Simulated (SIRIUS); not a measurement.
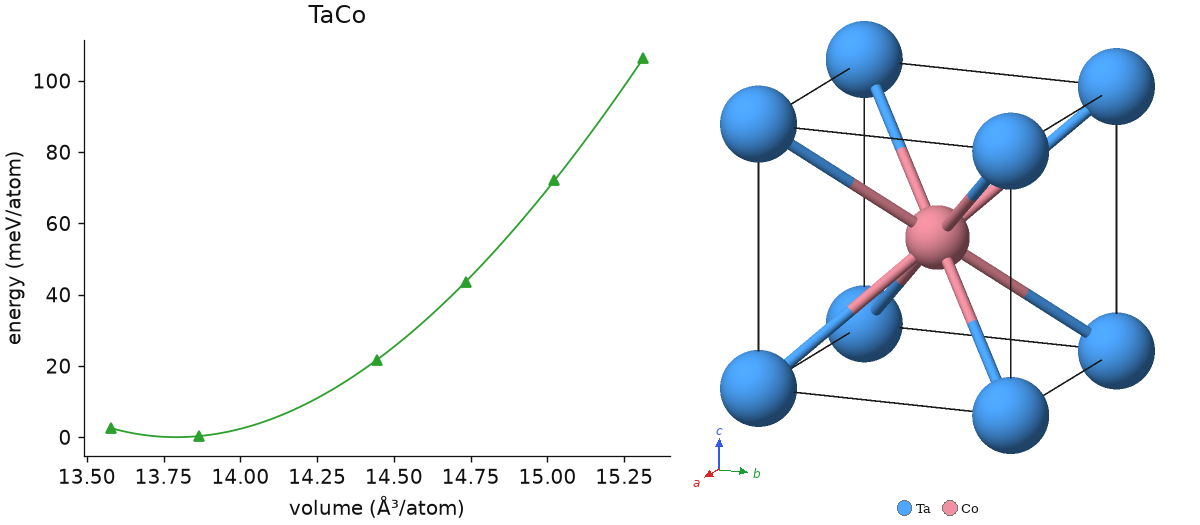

The figure shows the energy against volume for TaCo, space group Pm-3m (No. 221). The conventional cell is drawn beside the plot.

The given structure:
```
Ta Co
1.0
     3.06840    0.00000    0.00000
     0.00000    3.06840    0.00000
     0.00000    0.00000    3.06840
Ta Co
1 1
Direct
  0.00000 0.00000 0.00000
  0.50000 0.50000 0.50000
```

Calculation (SIRIUS 7.12.0): all-electron LAPW DFT, collinear spins; energies at scaled volumes of the given cell, shape and fractions fixed, counted from the fit's minimum, third-order Birch-Murnaghan fit. Level: PBEsol, collinear spin.

k mesh 9×9×9; occupations Fermi–Dirac; smearing width 0.05 eV; potentials all electron FP LAPW; program settings basis apw+lo standard, gk cutoff 3.83 1/bohr, pw cutoff 20 1/bohr.

This calculation gives: equilibrium volume 13.79 Å³/atom and bulk modulus 243 GPa.

Now Ta is replaced by Al on all its sites, which gives AlCo in the same structure. What happens?

The equilibrium volume falls from 13.79 to 11.23 Å³/atom (−19 %) and the bulk modulus falls from 243 to 193 GPa (−21 %).

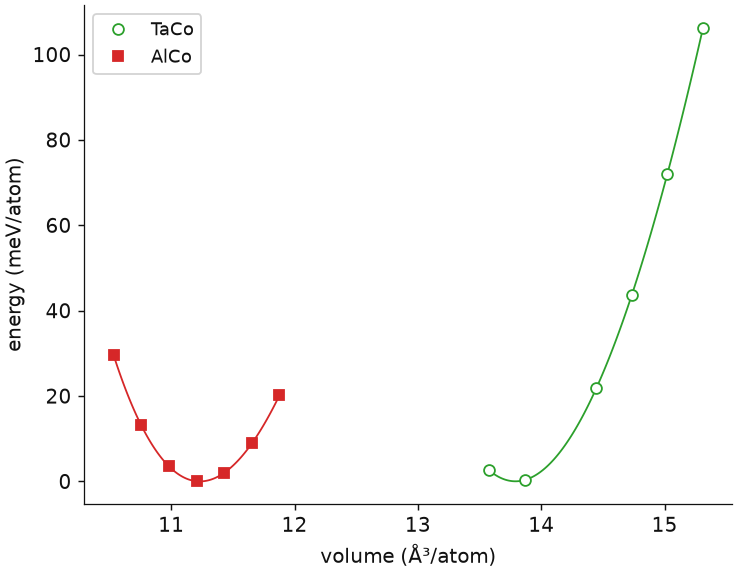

The two results together.

V0 and the bulk modulus come from third-order Birch–Murnaghan fits.

Of two timed runs behind this (PBEsol equation of state; inputs of 2 atoms), the shorter took 17 min of wall time and the longer 23 min, on one thread of Arm Neoverse V1 or Intel Xeon at 2.5 GHz (Skylake/Cascade Lake). The hosts were shared, so the times are rough.
